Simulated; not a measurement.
# How KCl expands on heating

Sylvite (KCl), cubic, space group Fm3̄m (No. 225), a = 6.293 Å. Computed with r²SCAN phonons in the quasi-harmonic approximation.

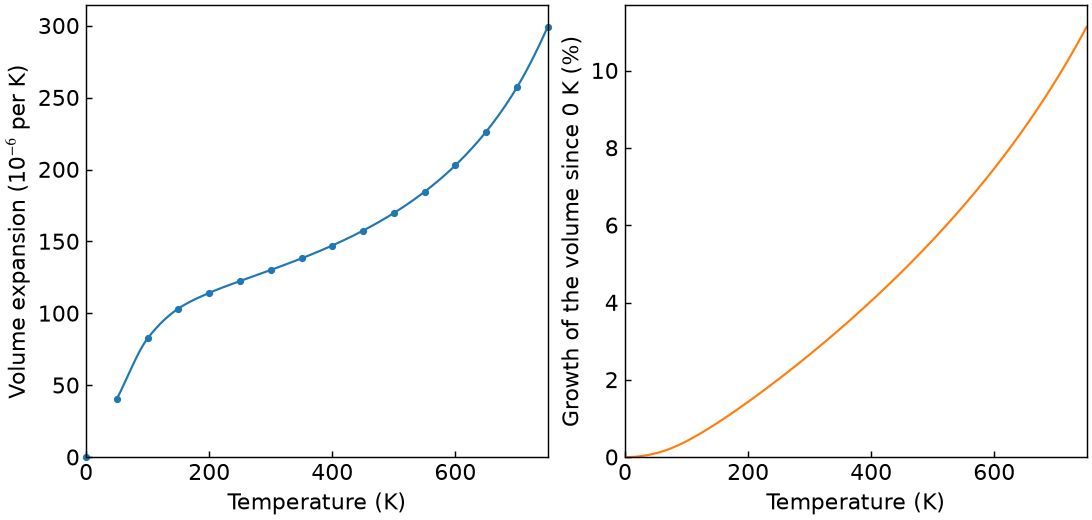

At 300 K the volume grows by 130.2 × 10⁻⁶ per kelvin, which is 43.4 × 10⁻⁶ for a length. From 0 to 750 K the volume grows by 11.13 % in all. These are quasi-harmonic values: phonons at several volumes, no other anharmonic effects.

Wall times in the study that this comes from, which may hold more runs than are used here (unnamed code, r2SCAN, KCl, 2 atoms), all on 8 threads of Arm Neoverse V2, shared host:

| run | k-mesh | cutoff | q-mesh | wall time |
| --- | --- | --- | --- | --- |
| SCF | 6×6×6 | 500 eV | – | 1.1 s |
| cell relaxation | 6×6×6 | 500 eV | – | 1.2 s |
| cell relaxation | 8×8×8 | 500 eV | – | 1.6 s |
| DFPT phonons and thermal expansion | 8×8×8 | 580 eV | 4×4×4 | 48 min |
